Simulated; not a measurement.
**Ti: a line through a two-coordinate scan**

How does the energy of Ti (Im-3m, No. 229; 1 atom in the cell) vary with total spin moment of the cell, held fixed, at volume per atom = 14.56 Å³?

This is Ti in the bcc structure; at room conditions it is hcp.

Computed with an electronic-structure code (DFT PBEsol, scalar-relativistic, plane waves, PAW, unless a step's input says otherwise).

28 further runs of the same task are left out: 28 set aside as unsound or not needed.

## (1) The starting structure

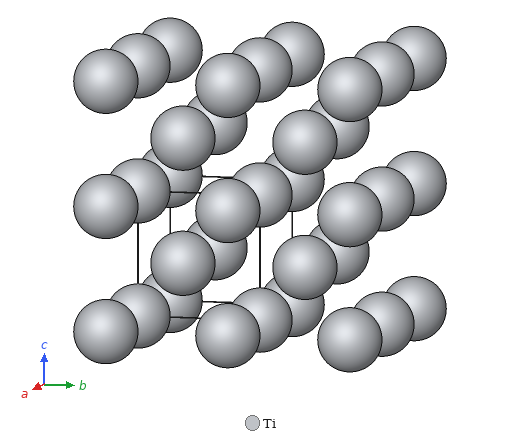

Start, viewed slightly off an axis; titanium light grey. 2×2×2 cells are drawn. Atoms on the faces are drawn again on the opposite ones. The cell drawn here is the conventional one.

As a file:

```
Ti
1.0
    -1.60511    1.60511    1.60511
     1.60511   -1.60511    1.60511
     1.60511    1.60511   -1.60511
Ti
1
Direct
  0.00000 0.00000 0.00000
```

It is the result of an earlier relaxation at this level (volume 16.54 Å³/atom; gap on the mesh: none (metal)).

## (2) What is varied

The energy is mapped over volume and a fixed ferromagnetic moment.

- volume per atom: 7 values from 13.56 to 19.52 Å³
- total spin moment of the cell, held fixed: 9 values from 0.000 to 1.000 μB

Nothing else is relaxed (shape and fractional coordinates fixed). Points are written as (first, second).

## (3) The run at (14.56 Å³, 0.000 μB)

input.yaml reads:

```yaml
crystal:
  lattice:
    - [-1.5381686782, 1.5381686782, 1.5381686782]
    - [1.5381686782, -1.5381686782, 1.5381686782]
    - [1.5381686782, 1.5381686782, -1.5381686782]
  atoms:
    - { symbol: Ti, position: [0.0, 0.0, 0.0] }
basis:
  ecutwfc: 520.0
kpoints:
  mp_grid: { grid: [22, 22, 22] }
hamiltonian:
  xc: pbesol
  pseudopotentials: { kind: paw }
scf:
  occupations: { method: gaussian, width: 0.15 }
  lower_state_search: "off"
output:
  forces: true
  stress: true
  eigenvalues: true
```

Command:

```sh
dft run input.yaml --threads 1 --pin off --max-ram 2048MiB --backend cpu --events-out ev --progress --plain --runs-dir out
```

Standard output, cut to the lines that bear on the results:

```text
Warning: RAYON_NUM_THREADS=1 ignored (pool sized by the plan → 1); use --threads N
[...]
Pseudopotentials: kind: paw
Pseudopotential: Ti, paw, valence charge 12, recommended cutoff 420 eV (normal), Ti.paw
Functional definition: PBEsol
[...]
Crystal: 1 atoms, lattice volume = 14.557 Å³
Basis set: ecut = 520 eV, 381 PW (Γ), exchange–correlation on 40×40×40 points (8 copies of the dense FFT grid, shifted against one another)
Bands: 10, of which v1, the nominal top of the filled ones, is band 6 counted from 1 (5 counted from 0)
Symmetry: 48 space group operations
Space group: Im-3m (ITA 229), of the structure as read, at distance tolerance 2.4e-5 Å
k-points: 328 of 10648
[...]
SCF iter   1: F=—  HF=-2473.705773 eV  |F-HF|=—  |Δ(HF+E_count)|=         —  Δρ=5.77e-3  dr2=3.04e-3  ethr=1.77e-3  ⟨swp⟩=4.6  Hψ=17227  notcnv=0
[...]
SCF iter   6: F=-2473.704573 eV  HF=-2473.704573 eV  |F-HF|=0.00e0  |Δ(HF+E_count)|=  2.08e-10  Δρ=2.92e-7  dr2=4.01e-12  ethr=3.38e-12  ⟨swp⟩=1.1  Hψ=10077  notcnv=0
[...]
SCF converged after 6 iterations
Free energy (F): -2473.704573 eV
[...]
E sigma→0 (E₀):  -2473.694669 eV
Entropy (-TS):   -0.019807 eV (-19.807 meV/atom)
Fermi energy:    15.953642 eV
[...]
--- Forces (eV/Å), atoms counted from 1 ---
  atom   1  Ti    -0.00000000     0.00000000     0.00000000
[...]
--- Stress (GPa, compression-positive) ---
       17.740361      -0.000000       0.000000
        0.000000      17.740361      -0.000000
       -0.000000       0.000000      17.740361
  P = ⅓ Tr σ = 17.7404 GPa (177.404 kbar)
--- Band table (eV; the first three rows and the last of 328) ---
  k-point 0: bands = ["-39.9756", "-15.6665", "-15.6665", "-15.6665", "9.7453", "17.0883", "17.0883", "17.0883", "19.2906", "19.2906"]
[...]
```

It took 6.1 s on 1 thread of Arm Neoverse N1, shared host; peak memory 0.34 GiB.

## (4) Point (14.56 Å³, 0.125 μB)

input.yaml: that of step 3 with these lines changed.

```diff
@@ -6,3 +6,3 @@
   atoms:
-    - { symbol: Ti, position: [0.0, 0.0, 0.0] }
+    - { symbol: Ti, position: [0.0, 0.0, 0.0], spin: 0.125 }
 basis:
@@ -21 +21,6 @@
   eigenvalues: true
+  populations: true
+magnetization:
+  spin_polarized: true
+  initial_magnetization: 0.125
+  spin_locking: { lock_magnetization: hard }
```

Command:

```sh
dft run input.yaml --threads 1 --pin off --max-ram 2048MiB --backend cpu --events-out ev --progress --plain --runs-dir out
```

Standard output, cut to the lines that bear on the results:

```text
Warning: output.stress: scf.convergence.dr2_threshold = 1e-7 eV (the SCF's general default) is looser than the 1e-10 eV advised for a printed stress (1e-10 eV for each atom of the cell: 1). What an SCF threshold leaves in a stress goes as its square root, and in the free energy as the [...]
Warning: RAYON_NUM_THREADS=1 ignored (pool sized by the plan → 1); use --threads N
[...]
[... 3 set-up lines as earlier in the session ...]
[...]
Crystal: 1 atoms, lattice volume = 14.557 Å³
Basis set: ecut = 520 eV, 381 PW (Γ), exchange–correlation on 40×40×40 points (8 copies of the dense FFT grid, shifted against one another)
Bands: 11, of which v1, the nominal top of the filled ones, is band 6 counted from 1 (5 counted from 0)
[... 2 set-up lines as earlier in the session ...]
Magnetic group: BNS 229.140 (UNI 1642), of the structure as read, at distance tolerance 2.4e-5 Å
[...]
Magnetization: 0.1250 μB (6.0625 up, 5.9375 down)
Absolute magnetization: 0.1250 μB (∫|ρ↑−ρ↓|, with the PAW one-centre terms)
Spin contamination: 0.0000 ħ² per cell (⟨S²⟩ above its minimum at these occupations)
Per-site moments (μB) at R_I (Å): [(0.08754985574232096, 1.0989768492670535)]
Free energy (F): -2473.703131 eV
[...]
E sigma→0 (E₀):  -2473.693141 eV
Entropy (-TS):   -0.019980 eV (-19.980 meV/atom)
Fermi energy:    15.953282 (↑ 15.976254, ↓ 15.930311) eV
[...]
--- Forces (eV/Å), atoms counted from 1 ---
  atom   1  Ti    -0.00000000     0.00000000     0.00000000
[...]
--- Stress (GPa, compression-positive) ---
       17.800572      -0.000000       0.000000
        0.000000      17.800572       0.000000
       -0.000000      -0.000000      17.800572
  P = ⅓ Tr σ = 17.8006 GPa (178.006 kbar)
--- Band table (eV; the first three rows and the last of 656) ---
  k-point 0 ↑: bands = ["-40.0132", "-15.7040", "-15.7040", "-15.7040", "9.6952", "17.0382", "17.0382", "17.0382", "19.2608", "19.2608", "34.5980"]
[...]
--- Löwdin populations: 1 site ---
  site symbol       q [e]    m [muB]
     0     Ti     11.9071     0.1178
  spilling = 0.007742 (of n_electrons = 12.000000)
```

Run time: 22 s. Hardware: 1 thread of Arm Neoverse N1, shared host; peak memory 0.38 GiB.

## (5) Grid point (14.56 Å³, 0.250 μB)

input.yaml: that of step 4 with these lines changed.

```diff
@@ -6,3 +6,3 @@
   atoms:
-    - { symbol: Ti, position: [0.0, 0.0, 0.0], spin: 0.125 }
+    - { symbol: Ti, position: [0.0, 0.0, 0.0], spin: 0.25 }
 basis:
@@ -24,3 +24,3 @@
   spin_polarized: true
-  initial_magnetization: 0.125
+  initial_magnetization: 0.25
   spin_locking: { lock_magnetization: hard }
```

Command:

```sh
dft run input.yaml --threads 1 --pin off --max-ram 2048MiB --backend cpu --events-out ev --progress --plain --runs-dir out
```

Standard output, cut to the lines that bear on the results:

```text
[...]
SCF converged after 8 iterations
Stability checked in part: among states of this total moment the steps that led to this state did not find it unstable. No probe was made; neither looks for a lower state of another moment (fixed_total_moment; see scf.lower_state_search)
Magnetization: 0.2500 μB (6.1250 up, 5.8750 down)
Absolute magnetization: 0.2500 μB (∫|ρ↑−ρ↓|, with the PAW one-centre terms)
Spin contamination: 0.0001 ħ² per cell (⟨S²⟩ above its minimum at these occupations)
Per-site moments (μB) at R_I (Å): [(0.17535765218427604, 1.0989768492670535)]
Free energy (F): -2473.698877 eV
[...]
E sigma→0 (E₀):  -2473.688675 eV
Entropy (-TS):   -0.020405 eV (-20.405 meV/atom)
Fermi energy:    15.952628 (↑ 15.997469, ↓ 15.907787) eV
[...]
--- Forces (eV/Å), atoms counted from 1 ---
  atom   1  Ti    -0.00000000     0.00000000     0.00000000
[...]
--- Stress (GPa, compression-positive) ---
       17.989576      -0.000000       0.000000
       -0.000000      17.989576      -0.000000
       -0.000000      -0.000000      17.989576
  P = ⅓ Tr σ = 17.9896 GPa (179.896 kbar)
--- Band table (eV; the first three rows and the last of 656) ---
  k-point 0 ↑: bands = ["-40.0503", "-15.7410", "-15.7410", "-15.7410", "9.6460", "16.9886", "16.9886", "16.9886", "19.2315", "19.2315", "34.5476"]
[...]
--- Löwdin populations: 1 site ---
  site symbol       q [e]    m [muB]
     0     Ti     11.9066     0.2358
  spilling = 0.007781 (of n_electrons = 12.000000)
```

Run time: 22 s. Hardware: 1 thread of Arm Neoverse N1, shared host; peak memory 0.38 GiB.

## (6) Point (14.56 Å³, 0.375 μB)

input.yaml: that of step 5 with these lines changed.

```diff
@@ -6,3 +6,3 @@
   atoms:
-    - { symbol: Ti, position: [0.0, 0.0, 0.0], spin: 0.25 }
+    - { symbol: Ti, position: [0.0, 0.0, 0.0], spin: 0.375 }
 basis:
@@ -24,3 +24,3 @@
   spin_polarized: true
-  initial_magnetization: 0.25
+  initial_magnetization: 0.375
   spin_locking: { lock_magnetization: hard }
```

Command:

```sh
dft run input.yaml --threads 1 --pin off --max-ram 2048MiB --backend cpu --events-out ev --progress --plain --runs-dir out
```

Standard output, cut to the lines that bear on the results:

```text
Warning: output.stress: scf.convergence.dr2_threshold = 1e-7 eV (the SCF's general default) is looser than the 1e-10 eV advised for a printed stress (1e-10 eV for each atom of the cell: 1). What an SCF threshold leaves in a stress goes as its square root, and in the free energy as the [...]
Warning: RAYON_NUM_THREADS=1 ignored (pool sized by the plan → 1); use --threads N
[...]
[... 3 set-up lines as earlier in the session ...]
[...]
Crystal: 1 atoms, lattice volume = 14.557 Å³
Basis set: ecut = 520 eV, 381 PW (Γ), exchange–correlation on 40×40×40 points (8 copies of the dense FFT grid, shifted against one another)
Bands: 11, of which v1, the nominal top of the filled ones, is band 6 counted from 1 (5 counted from 0)
[... 2 set-up lines as earlier in the session ...]
Magnetic group: BNS 229.140 (UNI 1642), of the structure as read, at distance tolerance 2.4e-5 Å
[...]
Magnetization: 0.3750 μB (6.1875 up, 5.8125 down)
Absolute magnetization: 0.3750 μB (∫|ρ↑−ρ↓|, with the PAW one-centre terms)
Spin contamination: 0.0001 ħ² per cell (⟨S²⟩ above its minimum at these occupations)
Per-site moments (μB) at R_I (Å): [(0.2635133094088959, 1.0989768492670535)]
Free energy (F): -2473.691986 eV
[...]
E sigma→0 (E₀):  -2473.681530 eV
Entropy (-TS):   -0.020911 eV (-20.911 meV/atom)
Fermi energy:    15.951788 (↑ 16.016964, ↓ 15.886612) eV
[...]
--- Forces (eV/Å), atoms counted from 1 ---
  atom   1  Ti    -0.00000000     0.00000000     0.00000000
[...]
--- Stress (GPa, compression-positive) ---
       18.316265       0.000000       0.000000
        0.000000      18.316265       0.000000
        0.000000      -0.000000      18.316265
  P = ⅓ Tr σ = 18.3163 GPa (183.163 kbar)
--- Band table (eV; the first three rows and the last of 656) ---
  k-point 0 ↑: bands = ["-40.0872", "-15.7778", "-15.7778", "-15.7778", "9.5979", "16.9395", "16.9395", "16.9395", "19.2024", "19.2024", "34.4984"]
[...]
--- Löwdin populations: 1 site ---
  site symbol       q [e]    m [muB]
     0     Ti     11.9058     0.3540
  spilling = 0.007847 (of n_electrons = 12.000000)
```

Run time: 22 s. Hardware: 1 thread of Arm Neoverse N1, shared host; peak memory 0.38 GiB.

## (7) Grid point (14.56 Å³, 0.500 μB)

input.yaml: that of step 6 with these lines changed.

```diff
@@ -6,3 +6,3 @@
   atoms:
-    - { symbol: Ti, position: [0.0, 0.0, 0.0], spin: 0.375 }
+    - { symbol: Ti, position: [0.0, 0.0, 0.0], spin: 0.5 }
 basis:
@@ -24,3 +24,3 @@
   spin_polarized: true
-  initial_magnetization: 0.375
+  initial_magnetization: 0.5
   spin_locking: { lock_magnetization: hard }
```

Command:

```sh
dft run input.yaml --threads 1 --pin off --max-ram 2048MiB --backend cpu --events-out ev --progress --plain --runs-dir out
```

Standard output, cut to the lines that bear on the results:

```text
[...]
SCF converged after 8 iterations
Stability checked in part: among states of this total moment the steps that led to this state did not find it unstable. No probe was made; neither looks for a lower state of another moment (fixed_total_moment; see scf.lower_state_search)
Magnetization: 0.5000 μB (6.2500 up, 5.7500 down)
Absolute magnetization: 0.5000 μB (∫|ρ↑−ρ↓|, with the PAW one-centre terms)
Spin contamination: 0.0002 ħ² per cell (⟨S²⟩ above its minimum at these occupations)
Per-site moments (μB) at R_I (Å): [(0.35206352114133116, 1.0989768492670535)]
Free energy (F): -2473.682644 eV
[...]
E sigma→0 (E₀):  -2473.671953 eV
Entropy (-TS):   -0.021382 eV (-21.382 meV/atom)
Fermi energy:    15.950560 (↑ 16.034621, ↓ 15.866498) eV
[...]
--- Forces (eV/Å), atoms counted from 1 ---
  atom   1  Ti    -0.00000000     0.00000000     0.00000000
[...]
--- Stress (GPa, compression-positive) ---
       18.782639       0.000000       0.000000
        0.000000      18.782639      -0.000000
       -0.000000       0.000000      18.782639
  P = ⅓ Tr σ = 18.7826 GPa (187.826 kbar)
--- Band table (eV; the first three rows and the last of 656) ---
  k-point 0 ↑: bands = ["-40.1239", "-15.8145", "-15.8145", "-15.8145", "9.5509", "16.8909", "16.8909", "16.8909", "19.1731", "19.1731", "34.4503"]
[...]
--- Löwdin populations: 1 site ---
  site symbol       q [e]    m [muB]
     0     Ti     11.9047     0.4724
  spilling = 0.007938 (of n_electrons = 12.000000)
```

It took 23 s on 1 thread of Arm Neoverse N1, shared host; peak memory 0.38 GiB.

[end of part 1 of 2]
